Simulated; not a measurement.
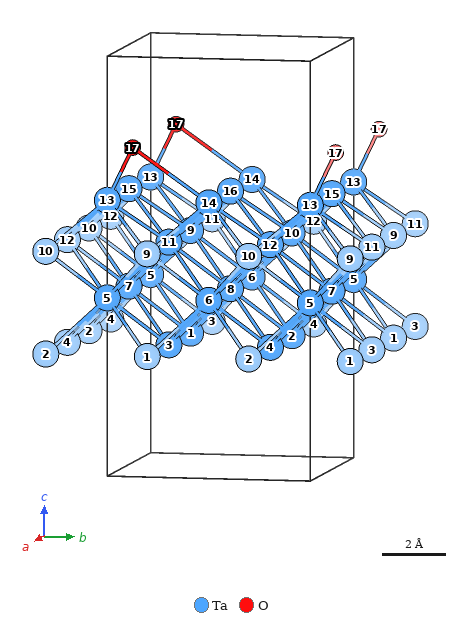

Fig. 1: The input geometry (ball-and-stick view of the cell of the calculation, with the vacuum cut short, seen slightly off an axis; neighbours outside the cell are drawn fainter; atoms are numbered from 1 in the order of the input). An atom can appear more than once, as a periodic image.

**Run report: Ta16O, geometry relaxation (part 1 of 2)**

Ta16O (slab, 17 atoms in the cell), computed with DFT PBE, scalar-relativistic, plane waves, PAW, PAW set soft_1, no spin polarisation.

The structure derives from an entry of the Crystallography Open Database. The input holds or restrains some coordinates. Forces given for the steps count only the free coordinates. Figures and captions count atoms from 1; the log counts them from 0 in places.

Input file:
```yaml
crystal:
  lattice:
    - [6.6379342676, 0.0, 0.0]
    - [0.0, 6.6379342676, 0.0]
    - [0.0, 0.0, 20.2996557945]
  atoms:
    - { symbol: Ta, position: [0.25, 0.25, 0.1970476761] }
    - { symbol: Ta, position: [0.25, 0.75, 0.1970476761] }
    - { symbol: Ta, position: [0.75, 0.25, 0.1970476761] }
    - { symbol: Ta, position: [0.75, 0.75, 0.1970476761] }
    - { symbol: Ta, position: [0.0, 0.0, 0.2787970212] }
    - { symbol: Ta, position: [0.0, 0.5, 0.2787970212] }
    - { symbol: Ta, position: [0.5, 0.0, 0.2787970212] }
    - { symbol: Ta, position: [0.5, 0.5, 0.2787970212] }
    - { symbol: Ta, position: [0.25, 0.25, 0.3599139039] }
    - { symbol: Ta, position: [0.25, 0.75, 0.3599139039] }
    - { symbol: Ta, position: [0.75, 0.25, 0.3599139039] }
    - { symbol: Ta, position: [0.75, 0.75, 0.3599139039] }
    - { symbol: Ta, position: [0.0, 0.0, 0.4334879312] }
    - { symbol: Ta, position: [0.0, 0.5, 0.4334879312] }
    - { symbol: Ta, position: [0.5, 0.0, 0.4334879312] }
    - { symbol: Ta, position: [0.5, 0.5, 0.4334879312] }
    - { symbol: O, position: [0.0, 0.125, 0.5182184319] }
basis:
  ecutwfc: 420
kpoints:
  mp_grid: { grid: [4, 4, 1] }
hamiltonian:
  xc: pbe
  pseudopotentials: { kind: paw, paw: { folder: soft_1 } }
scf:
  occupations: { method: gaussian, width: 0.1 }
output:
  forces: true
  eigenvalues: true
  write_density: true
  write_potential: true
  elf: true
  volumetric_format: npy
relax:
  adjacent_minimum: "off"
  f_tol: 0.025
  max_steps: 16
  constraints:
    - { sites: [0, 1, 2, 3, 4, 5, 6, 7, 8, 9, 10, 11, 12, 13, 14, 15] }
    - { sites: [16], fix: xy }
efield:
  axis: 3
  dipole_correction: true
  ramp_width: 0.04
```

Machine: 4 threads of Arm Neoverse V1, 24 GiB of memory available, shared host.

Run as:
```bash
dft run input.yaml --threads 4 --pin off --max-ram 12288MiB --backend cpu --events-out ev --progress --plain --runs-dir out
```

What the program printed:
```
Engine: dft, aarch64-unknown-linux-gnu
Pseudopotentials: kind: paw
Pseudopotential: Ta, paw, valence charge 13, recommended cutoff 420 eV (normal), [file]
Pseudopotential: O, paw, valence charge 6, recommended cutoff 420 eV (normal), [file]
Functional definition: PBE
  parameter kappa = 0.804
  parameter beta = 0.06672455060314922
  exchange = pbe_x(kappa = kappa, mu = beta*pi^2/3)
  correlation = pbe_c(beta = beta)
Crystal: 17 atoms, lattice volume = 894.447 Å³
Basis set: ecut = 420 eV, 17475 PW (Γ), exchange–correlation on 90×90×288 points (8 copies of the dense FFT grid, shifted against one another)
Bands: 129, of which v1, the nominal top of the filled ones, is band 107 counted from 1 (106 counted from 0)
Symmetry: 2 space group operations
Space group: Pm (ITA 6), of the structure as read, at distance tolerance 9.6e-5 Å
k-points: 9 of 16 (time reversal used)
Non-local potential: Ta, projectors of the file, l = 0: 3, l = 1: 2, l = 2: 2, l = 3: 1
Non-local potential: O, projectors of the file, l = 0: 2, l = 1: 2, l = 2: 1
PAW form: soft (Blöchl's): semilocal exchange-correlation on the pseudo side does not see the compensation charge
PAW one-centre angular grid: Ta, 590 points (default); XC on 64 Gauss nodes
PAW one-centre angular grid: O, 110 points (default); XC on 64 Gauss nodes
Initial density: superposition of atomic densities (neutral atoms: chi_scale 0, normalization atom)
Initial wavefunctions: pseudopotential atomic-orbital guess
Functional: x = pbe(κ = 0.804, μ = 0.2195149727645171), c = pbe(β = 0.06672455060314922)
SCF iter   1: F=—  HF=-159503.851964 eV  |F-HF|=—  |Δ(HF+E_count)|=         —  Δρ=5.44e-2  dr2=1.71e2  ethr=3.10e-3  p=-0.000 e·Å  D=-1.01e-6 V/Å  ΔV_dip=0.00 eV  dr2_dipole=1.30e1  V_vac-E_F(+/−)=6.83/6.83 eV  ⟨swp⟩=9.4  Hψ=5972  notcnv=0
efield: sawtooth ramp at fractional position 0.8376 (placed from the atoms, in the widest stretch of the axis that holds none; the zero of the levels goes with the place), width 0.0400; the density the first Hamiltonian is built on has a dipole p = -0.000 e·Å; the dipole correction subtracts the counter field D = -1.01e-6 V/Å, which shifts the + side's vacuum level by +0.00 eV against the − side's; the planar-averaged density in the ramp window peaks in size at 2.4e-6 e/Å³
preconditioner: auto → LDOS  [metal: Δε(μ)=0.014 eV  Ē_g=4.413 eV  σ=0.100 eV  W_gap=0.08  n_scr=160 (ndim 8)  ℏωp=11.4 eV  f_vac=0.547  D(μ)=10.02/eV (n_scr^D=48)  β→1.0]
SCF iter   2: F=—  HF=-159567.075895 eV  |F-HF|=—  |Δ(HF+E_count)|=    6.32e1  Δρ=1.46e-1  dr2=2.31e3  ethr=3.10e-3  p=-1.558 e·Å  D=-3.15e-1 V/Å  ΔV_dip=6.40 eV  dr2_dipole=1.05e3  V_vac-E_F(+/−)=3.72/-2.68 eV  ⟨swp⟩=15.1  Hψ=9890  notcnv=0  defer=93  recentre
SCF iter   3: F=—  HF=-159490.548412 eV  |F-HF|=—  |Δ(HF+E_count)|=    7.65e1  Δρ=3.16e-2  dr2=6.66e1  ethr=3.10e-3  p=-0.028 e·Å  D=-5.61e-3 V/Å  ΔV_dip=0.11 eV  dr2_dipole=8.69e0  V_vac-E_F(+/−)=6.03/5.97 eV  ⟨swp⟩=10.7  Hψ=6198  notcnv=0  defer=92
SCF iter   4: F=—  HF=-159485.028040 eV  |F-HF|=—  |Δ(HF+E_count)|=    5.52e0  Δρ=7.81e-3  dr2=1.66e0  ethr=3.10e-3  p=0.513 e·Å  D=1.04e-1 V/Å  ΔV_dip=-2.11 eV  dr2_dipole=1.05e0  V_vac-E_F(+/−)=4.76/6.85 eV  ⟨swp⟩=8.8  Hψ=3364  notcnv=0  defer=78
SCF iter   5: F=—  HF=-159484.825644 eV  |F-HF|=—  |Δ(HF+E_count)|=   2.02e-1  Δρ=2.95e-3  dr2=7.73e-1  ethr=7.76e-4  p=0.281 e·Å  D=5.68e-2 V/Å  ΔV_dip=-1.15 eV  dr2_dipole=4.75e-1  V_vac-E_F(+/−)=4.85/5.99 eV  ⟨swp⟩=3.3  Hψ=1726  notcnv=0  defer=79
SCF iter   6: F=—  HF=-159484.751746 eV  |F-HF|=—  |Δ(HF+E_count)|=   7.39e-2  Δρ=2.65e-3  dr2=2.18e-1  ethr=3.61e-4  p=0.068 e·Å  D=1.37e-2 V/Å  ΔV_dip=-0.28 eV  dr2_dipole=1.07e-1  V_vac-E_F(+/−)=4.83/5.09 eV  ⟨swp⟩=2.0  Hψ=1696  notcnv=0  defer=78
SCF iter   7: F=—  HF=-159484.730224 eV  |F-HF|=—  |Δ(HF+E_count)|=   2.15e-2  Δρ=1.55e-3  dr2=5.55e-2  ethr=1.02e-4  p=-0.141 e·Å  D=-2.85e-2 V/Å  ΔV_dip=0.58 eV  dr2_dipole=1.11e-2  V_vac-E_F(+/−)=4.74/4.16 eV  ⟨swp⟩=3.2  Hψ=1589  notcnv=0  defer=78
SCF iter   8: F=—  HF=-159484.729025 eV  |F-HF|=—  |Δ(HF+E_count)|=   1.20e-3  Δρ=7.32e-4  dr2=5.50e-2  ethr=2.59e-5  p=-0.214 e·Å  D=-4.34e-2 V/Å  ΔV_dip=0.88 eV  dr2_dipole=1.59e-2  V_vac-E_F(+/−)=4.72/3.84 eV  ⟨swp⟩=2.2  Hψ=1497  notcnv=0  defer=78
SCF iter   9: F=—  HF=-159484.725805 eV  |F-HF|=—  |Δ(HF+E_count)|=   3.22e-3  Δρ=2.94e-4  dr2=1.11e-2  ethr=2.57e-5  p=-0.216 e·Å  D=-4.38e-2 V/Å  ΔV_dip=0.89 eV  dr2_dipole=6.31e-3  V_vac-E_F(+/−)=4.74/3.85 eV  ⟨swp⟩=1.1  Hψ=1082  notcnv=0  defer=78
SCF iter  10: F=—  HF=-159484.725768 eV  |F-HF|=—  |Δ(HF+E_count)|=   3.73e-5  Δρ=7.37e-5  dr2=2.27e-4  ethr=5.20e-6  p=-0.179 e·Å  D=-3.62e-2 V/Å  ΔV_dip=0.73 eV  dr2_dipole=8.04e-5  V_vac-E_F(+/−)=4.75/4.01 eV  ⟨swp⟩=2.4  Hψ=1503  notcnv=0  defer=79
SCF iter  11: F=—  HF=-159484.725825 eV  |F-HF|=—  |Δ(HF+E_count)|=   5.65e-5  Δρ=3.56e-5  dr2=5.09e-5  ethr=1.06e-7  p=-0.174 e·Å  D=-3.53e-2 V/Å  ΔV_dip=0.72 eV  dr2_dipole=2.56e-6  V_vac-E_F(+/−)=4.74/4.03 eV  ⟨swp⟩=3.4  Hψ=1739  notcnv=0  defer=79
SCF iter  12: F=-159484.725822 eV  HF=-159484.725823 eV  |F-HF|=3.76e-7  |Δ(HF+E_count)|=   1.93e-6  Δρ=9.38e-6  dr2=1.74e-6  ethr=7.30e-9  p=-0.173 e·Å  D=-3.51e-2 V/Å  ΔV_dip=0.71 eV  dr2_dipole=1.72e-7  V_vac-E_F(+/−)=4.74/4.03 eV  ⟨swp⟩=33.9  Hψ=15373  notcnv=0
SCF 1 converged in 12 iterations: F = -159484.725822 eV  dr2 = 1.74e-6
  greatest PAW one-centre occupation: 0.999 electrons in one spin orbital (limit 2), on the Ta atom at site 12 (counted from 0), in its partial waves of l = 0
relax step   1: F+E_penalty+E_count = -159484.72582233 eV  Δ(F+E_penalty+E_count) = +0.000e0 eV  max|allowed force component| = 2.661e0 eV/Å  Δτ_max = 0.0000 Å  (12 SCF iters, dr2 threshold 1.56e-5 eV, accepted)
Initial density: handed on by an earlier stage of this run
Initial wavefunctions: those handed on with the density
iter 1 solved again at ethr=3.65e-5 eV; its pass at ethr=3.10e-3 eV (dr2=7.81e-2 eV) is discarded
SCF iter   1: F=—  HF=-159484.926063 eV  |F-HF|=—  |Δ(HF+E_count)|=         —  Δρ=2.84e-3  dr2=7.97e-2  ethr=3.65e-5  p=-0.173 e·Å  D=-3.51e-2 V/Å  ΔV_dip=0.71 eV  dr2_dipole=5.48e-3  V_vac-E_F(+/−)=4.74/4.03 eV  ⟨swp⟩=2.0  Hψ=3664  notcnv=0  defer=67
efield: sawtooth ramp at fractional position 0.8376 (handed on by an earlier solve), width 0.0400; the density the first Hamiltonian is built on has a dipole p = -0.173 e·Å; the dipole correction subtracts the counter field D = -3.51e-2 V/Å, which shifts the + side's vacuum level by +0.71 eV against the − side's; the planar-averaged density in the ramp window peaks in size at 1.1e-5 e/Å³
preconditioner: auto → LDOS  [metal: Δε(μ)=0.012 eV  Ē_g=3.733 eV  σ=0.100 eV  W_gap=0.07  n_scr=160 (ndim 8)  ℏωp=11.5 eV  f_vac=0.556  D(μ)=13.34/eV (n_scr^D=74)  β→1.0]
SCF iter   2: F=—  HF=-159484.908775 eV  |F-HF|=—  |Δ(HF+E_count)|=   1.73e-2  Δρ=1.39e-3  dr2=4.22e-2  ethr=3.65e-5  p=-0.095 e·Å  D=-1.92e-2 V/Å  ΔV_dip=0.39 eV  dr2_dipole=3.87e-3  V_vac-E_F(+/−)=4.42/4.03 eV  ⟨swp⟩=3.0  Hψ=2167  notcnv=0  defer=67
SCF iter   3: F=—  HF=-159484.900723 eV  |F-HF|=—  |Δ(HF+E_count)|=   8.05e-3  Δρ=3.65e-4  dr2=1.87e-3  ethr=1.97e-5  p=-0.117 e·Å  D=-2.37e-2 V/Å  ΔV_dip=0.48 eV  dr2_dipole=1.16e-6  V_vac-E_F(+/−)=4.51/4.03 eV  ⟨swp⟩=2.2  Hψ=1820  notcnv=0  defer=67
SCF iter   4: F=—  HF=-159484.900513 eV  |F-HF|=—  |Δ(HF+E_count)|=   2.11e-4  Δρ=9.95e-5  dr2=1.88e-4  ethr=8.74e-7  p=-0.116 e·Å  D=-2.34e-2 V/Å  ΔV_dip=0.48 eV  dr2_dipole=1.83e-5  V_vac-E_F(+/−)=4.50/4.03 eV  ⟨swp⟩=3.0  Hψ=1808  notcnv=0  defer=67
SCF iter   5: F=-159484.900495 eV  HF=-159484.900511 eV  |F-HF|=1.53e-5  |Δ(HF+E_count)|=   2.10e-6  Δρ=3.18e-5  dr2=1.93e-5  ethr=4.67e-8  p=-0.115 e·Å  D=-2.34e-2 V/Å  ΔV_dip=0.47 eV  dr2_dipole=2.50e-6  V_vac-E_F(+/−)=4.50/4.03 eV  ⟨swp⟩=21.7  Hψ=12126  notcnv=0
SCF 2 converged in 5 iterations: F = -159484.900495 eV  dr2 = 1.93e-5
relax step   2: F+E_penalty+E_count = -159484.90049532 eV  Δ(F+E_penalty+E_count) = -1.747e-1 eV  max|allowed force component| = 2.787e-1 eV/Å  Δτ_max = 0.1114 Å  (5 SCF iters, dr2 threshold 1.00e-4 eV, accepted)
SCF iter   1: F=—  HF=-159484.902319 eV  |F-HF|=—  |Δ(HF+E_count)|=         —  Δρ=3.02e-4  dr2=9.32e-4  ethr=3.73e-6  p=-0.115 e·Å  D=-2.34e-2 V/Å  ΔV_dip=0.47 eV  dr2_dipole=5.49e-5  V_vac-E_F(+/−)=4.50/4.03 eV  ⟨swp⟩=3.0  Hψ=2106  notcnv=0  defer=1
efield: sawtooth ramp at fractional position 0.8376 (handed on by an earlier solve), width 0.0400; the density the first Hamiltonian is built on has a dipole p = -0.115 e·Å; the dipole correction subtracts the counter field D = -2.34e-2 V/Å, which shifts the + side's vacuum level by +0.47 eV against the − side's; the planar-averaged density in the ramp window peaks in size at 9.9e-6 e/Å³
preconditioner: auto → LDOS  [metal: Δε(μ)=0.011 eV  Ē_g=3.736 eV  σ=0.100 eV  W_gap=0.06  n_scr=160 (ndim 8)  ℏωp=11.5 eV  f_vac=0.556  D(μ)=13.19/eV (n_scr^D=74)  β→1.0]
SCF iter   2: F=—  HF=-159484.902020 eV  |F-HF|=—  |Δ(HF+E_count)|=   2.99e-4  Δρ=1.64e-4  dr2=5.42e-4  ethr=4.35e-7  p=-0.108 e·Å  D=-2.18e-2 V/Å  ΔV_dip=0.44 eV  dr2_dipole=4.38e-5  V_vac-E_F(+/−)=4.47/4.03 eV  ⟨swp⟩=3.0  Hψ=2374  notcnv=0  defer=1
SCF iter   3: F=—  HF=-159484.901932 eV  |F-HF|=—  |Δ(HF+E_count)|=   8.82e-5  Δρ=4.57e-5  dr2=2.79e-5  ethr=2.53e-7  p=-0.110 e·Å  D=-2.22e-2 V/Å  ΔV_dip=0.45 eV  dr2_dipole=1.37e-8  V_vac-E_F(+/−)=4.48/4.03 eV  ⟨swp⟩=2.0  Hψ=1570  notcnv=0  defer=1
SCF iter   4: F=-159484.901927 eV  HF=-159484.901930 eV  |F-HF|=2.70e-6  |Δ(HF+E_count)|=   1.59e-6  Δρ=1.24e-5  dr2=3.45e-6  ethr=2.27e-9  p=-0.110 e·Å  D=-2.22e-2 V/Å  ΔV_dip=0.45 eV  dr2_dipole=3.94e-7  V_vac-E_F(+/−)=4.48/4.03 eV  ⟨swp⟩=19.9  Hψ=12337  notcnv=0
SCF 3 converged in 4 iterations: F = -159484.901927 eV  dr2 = 3.45e-6
relax step   3: F+E_penalty+E_count = -159484.90192725 eV  Δ(F+E_penalty+E_count) = -1.432e-3 eV  max|allowed force component| = 2.790e-2 eV/Å  Δτ_max = 0.0112 Å  (4 SCF iters, dr2 threshold 4.85e-6 eV, accepted)
SCF iter   1: F=—  HF=-159484.901958 eV  |F-HF|=—  |Δ(HF+E_count)|=         —  Δρ=2.81e-5  dr2=1.38e-5  ethr=3.34e-8  p=-0.110 e·Å  D=-2.22e-2 V/Å  ΔV_dip=0.45 eV  dr2_dipole=2.04e-6  V_vac-E_F(+/−)=4.48/4.03 eV  ⟨swp⟩=2.6  Hψ=2089  notcnv=0
efield: sawtooth ramp at fractional position 0.8376 (handed on by an earlier solve), width 0.0400; the density the first Hamiltonian is built on has a dipole p = -0.110 e·Å; the dipole correction subtracts the counter field D = -2.22e-2 V/Å, which shifts the + side's vacuum level by +0.45 eV against the − side's; the planar-averaged density in the ramp window peaks in size at 9.9e-6 e/Å³
preconditioner: auto → LDOS  [metal: Δε(μ)=0.011 eV  Ē_g=3.736 eV  σ=0.100 eV  W_gap=0.06  n_scr=160 (ndim 8)  ℏωp=11.5 eV  f_vac=0.556  D(μ)=13.17/eV (n_scr^D=74)  β→1.0]
SCF iter   2: F=—  HF=-159484.901945 eV  |F-HF|=—  |Δ(HF+E_count)|=   1.29e-5  Δρ=2.51e-5  dr2=1.27e-5  ethr=6.44e-9  p=-0.110 e·Å  D=-2.23e-2 V/Å  ΔV_dip=0.45 eV  dr2_dipole=4.30e-7  V_vac-E_F(+/−)=4.48/4.03 eV  ⟨swp⟩=3.0  Hψ=2305  notcnv=0
SCF iter   3: F=—  HF=-159484.901944 eV  |F-HF|=—  |Δ(HF+E_count)|=   1.07e-6  Δρ=4.22e-6  dr2=3.97e-7  ethr=5.91e-9  p=-0.110 e·Å  D=-2.23e-2 V/Å  ΔV_dip=0.45 eV  dr2_dipole=2.19e-8  V_vac-E_F(+/−)=4.48/4.03 eV  ⟨swp⟩=2.0  Hψ=1478  notcnv=0
SCF iter   4: F=-159484.901944 eV  HF=-159484.901944 eV  |F-HF|=1.14e-8  |Δ(HF+E_count)|=   1.63e-8  Δρ=8.31e-7  dr2=1.73e-8  ethr=4.67e-11  p=-0.110 e·Å  D=-2.23e-2 V/Å  ΔV_dip=0.45 eV  dr2_dipole=8.26e-10  V_vac-E_F(+/−)=4.48/4.03 eV  ⟨swp⟩=14.0  Hψ=9021  notcnv=0
SCF 4 converged in 4 iterations: F = -159484.901944 eV  dr2 = 1.73e-8
relax step   4: F+E_penalty+E_count = -159484.90194408 eV  Δ(F+E_penalty+E_count) = -1.684e-5 eV  max|allowed force component| = 4.366e-4 eV/Å  Δτ_max = 0.0010 Å  (4 SCF iters, accepted)
```

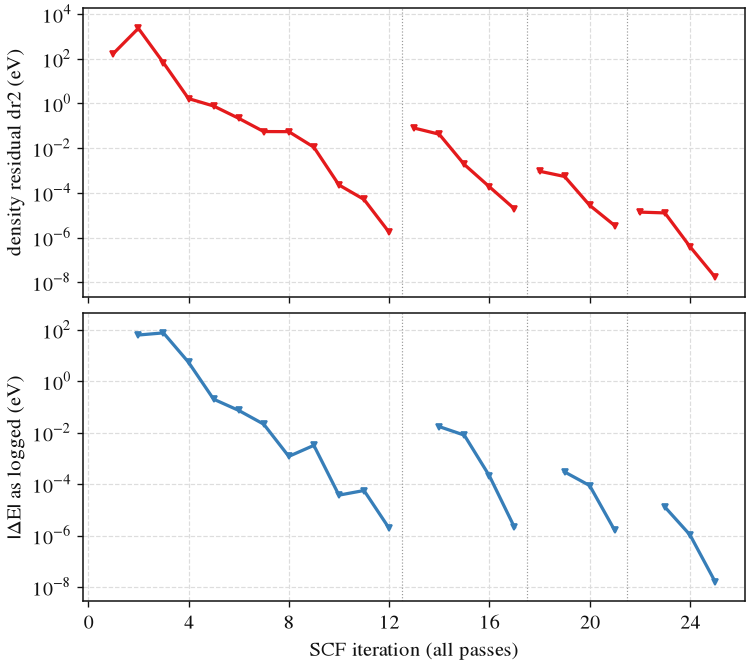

Fig. 2: Convergence of the self-consistent field: density residual dr2 and size of the energy change against the SCF iteration. The dotted lines part the SCF passes of the relaxation: geometry steps, rejected trials and re-solves on a re-selected basis. The passes take 12, 5, 4 and 4 iterations.

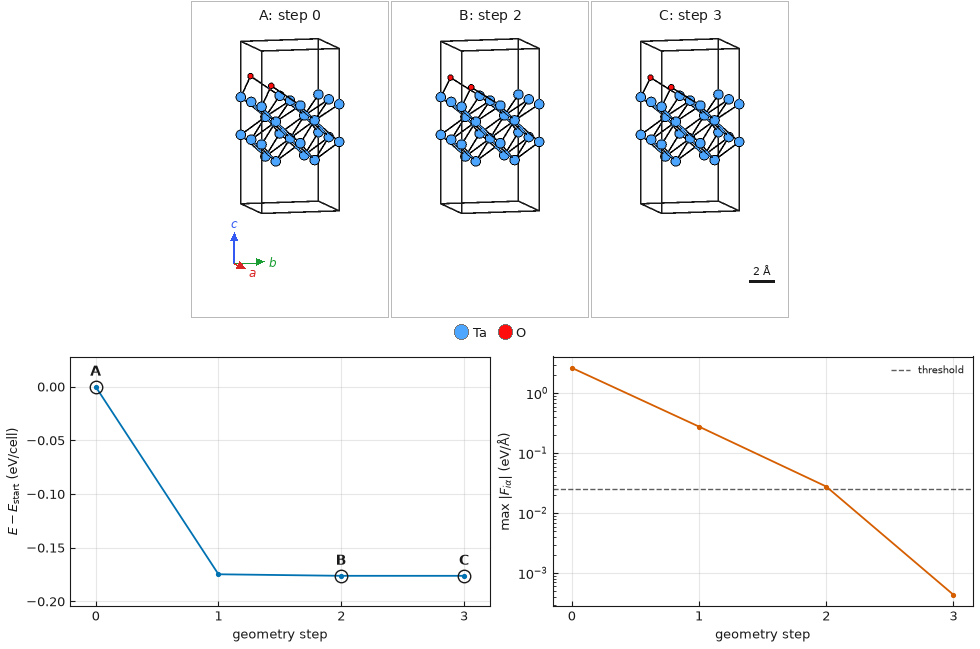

Fig. 3: Frames of the restrained relaxation (ball-and-stick view of the cell of the calculation, with the vacuum cut short, seen slightly off an axis) above the curves, on which the letters mark them (the first geometry is step 0 here and step 1 in the log).

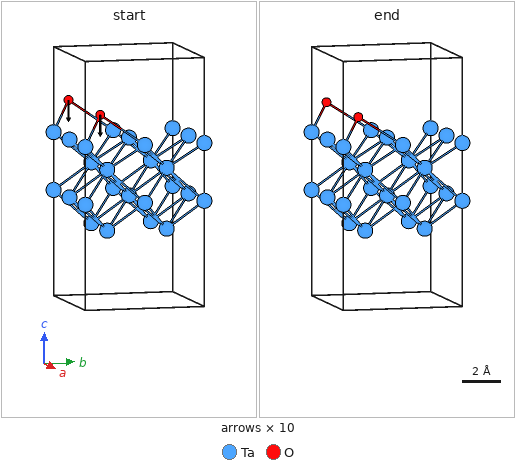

Fig. 4: Before (left) and after (right) the restrained relaxation, at one scale (ball-and-stick view of the cell of the calculation, with the vacuum cut short, seen slightly off an axis). The black arrows give the displacements, magnified 10 times. The atom that moves furthest is O17 (0.12 Å). Ta stays in place. The cell doesn't change. Among the contacts that change: Ta13–O17 1.910 → 1.801 Å, Ta14–O17 3.026 → 2.958 Å. Among the angles that change: Ta13–O17–Ta14 81.1° → 84.7°. Over 3 geometry steps the energy falls by 0.176 eV per cell of the calculation. Largest force component: 2.7 eV/Å at the start, 0.00044 eV/Å at the end. (Atoms are counted from 1 in the order of the input.)

```
WARN: The output density's exchange-correlation potential varies sharply where the density is thin. Do not read a vacuum level from v_tot or v_xc, or from such a field of the output density. On a cell that repeats whose density bears no net charge and no dipole along the vacuum's axis use v_es (v_loc + v_h of the components); under efield.dipole_correction with no amplitude use v_es + v_field, which holds any external_charges[].barrier, or the levels of the report's work_function block, which leave it out; under a non-zero efield.amplitude the vacuum is tilted and has no level; on a cell that repeats and bears such a dipole with no correction it is tilted too, and efield.dipole_correction with no amplitude gives each side of its ramp a level where efield: is served; in a cell that repeats whose density bears a net charge (total_charge, or a fill off its count) it is curved and has none; of a slab under crystal.periodic whose density bears no net charge use v_es, which has a level on each side, short of where the two are joined; of another it falls or rises all the way out and has none; of a slab beside external_charges read slab_vacuum_level instead, which it has where they leave it neutral. The grid or the basis barely resolves most such structure, and the values can differ between equally converged runs; as a rule a tighter scf.convergence.dr2_threshold does not remove it. Where the density itself ripples (under the LDA too) a higher basis.ecutwfc lessens it. The files hold the spikes' plane waves up to the density's cutoff. Files: v_tot_of_output_density and the like, and their columns of v_z.tsv (output.write_potential); v_xc_of_output_density and the like, and their columns of v_comp_z.tsv (output.write_potential_components). Measured: with its Gaussian average of σ = 0.25 Å subtracted twice, the exchange-correlation potential is over 0.1 eV at 126 of the grid points where the equally averaged density (valence and model cores) is under 1e-3 e/Å³, and 0.230 eV at the most among them, at an averaged density of 7.0e-8 e/Å³. See output.write_potential in the manual, Limitations
SCF converged after 4 iterations
Free energy (F): -159484.901944 eV
Harris-Foulkes:  -159484.901944 eV  (|F-HF|=1.14e-8)
```
